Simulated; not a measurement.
# C2H4AlCl: single-point calculation

C2H4AlCl, computed with RKS r2SCAN-D4/def2-TZVPP.

The geometry comes from this level: PBE0-D4/def2-TZVP.

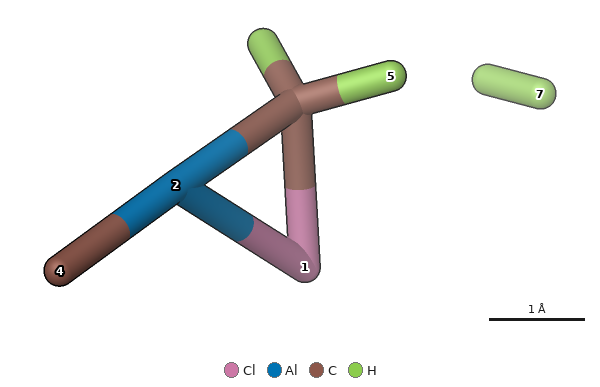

The structure (stick view, seen at a tilt; atoms are numbered from 1 in the order of the input). Sticks mark near contacts. Bond lengths as drawn: Al–C 1.92 to 1.96 Å, Al–Cl 2.44 Å, C–Cl 1.85 Å, C–H 1.09 Å and H–H 0.75 Å.

**The input**
```yaml
crystal:
  periodic: [false, false, false]
  atoms:
    - {symbol: Cl, position_ang: [-0.371483, -1.289424, 0.317071]}
    - {symbol: Al, position_ang: [0.316128, 0.193281, 2.135094]}
    - {symbol: C, position_ang: [0.174218, 0.471231, 0.201304]}
    - {symbol: C, position_ang: [0.441639, -0.119952, 4.025233]}
    - {symbol: H, position_ang: [1.051985, 0.486357, -0.439559]}
    - {symbol: H, position_ang: [-0.650480, 1.027342, -0.236898]}
    - {symbol: H, position_ang: [-0.161128, -0.556871, -3.162909]}
    - {symbol: H, position_ang: [-0.866643, -0.327327, -3.082923]}
basis:
  gaussian: {orbitals: def2-TZVPP}
hamiltonian: {xc: r2scan, dispersion: d4}
```

Run as:
```bash
dft run in.yaml --threads 2 --pin off --events-out ev --progress --plain --max-ram 4352MiB
```

**What the program printed**
```
Functional definition: r2SCAN
  name "r2SCAN"
  cite "Furness, Kaplan, Ning, Perdew & Sun, J. Phys. Chem. Lett. 11, 8208 (2020) doi:10.1021/acs.jpclett.0c02405"
  cite "Furness, Kaplan, Ning, Perdew & Sun, J. Phys. Chem. Lett. 11, 9248 (2020) doi:10.1021/acs.jpclett.0c03077"
  parent r2scan
  parameter k0 = 0.174
  parameter k1 = 0.065
  parameter a1 = 4.9479
  exchange = r2scan_x(k0 = k0, k1 = k1, a1 = a1)
  correlation = r2scan_c
1159 factors; their error is unknown
mean field evaluation 1: about -21237.9410 eV, gradient 6.4e1 eV
mean field evaluation 2: about -21186.5401 eV, gradient 1.1e2 eV
mean field evaluation 4: about -21247.9714 eV, gradient 1.7e1 eV
mean field evaluation 8: about -21249.5425 eV, gradient 1.3e0 eV
mean field evaluation 16: about -21249.5282 eV, gradient 1.7e-3 eV
mean field evaluation 32: about -21249.0892 eV, gradient 2.4e-1 eV
mean field -21249.52816005 eV, -780.9057564344 hartree, gradient 8.4e-6 eV, S^2 0.000000; 3 other end points of the search recorded, 0 dependent functions left out
reference -21249.52817363 eV, -780.9057569334 hartree; 23, 23 occupied and 179, 179 virtual orbitals, 1159 factors
Total energy: -21249.56450177 eV, -780.9070919680 hartree
```

**Key numbers**

- outcome: converged
- total energy: −21249.5645 eV
- mean-field energy: −21249.5282 eV
- dispersion energy: −0.0363 eV
- SCF solution under orbital rotations: stable
- hardware: 2 threads of Arm Neoverse V2, 23 GiB of memory available, shared host
- wall time: 6.5 s (CPU time 13 s)
- peak memory: 0.26 GiB
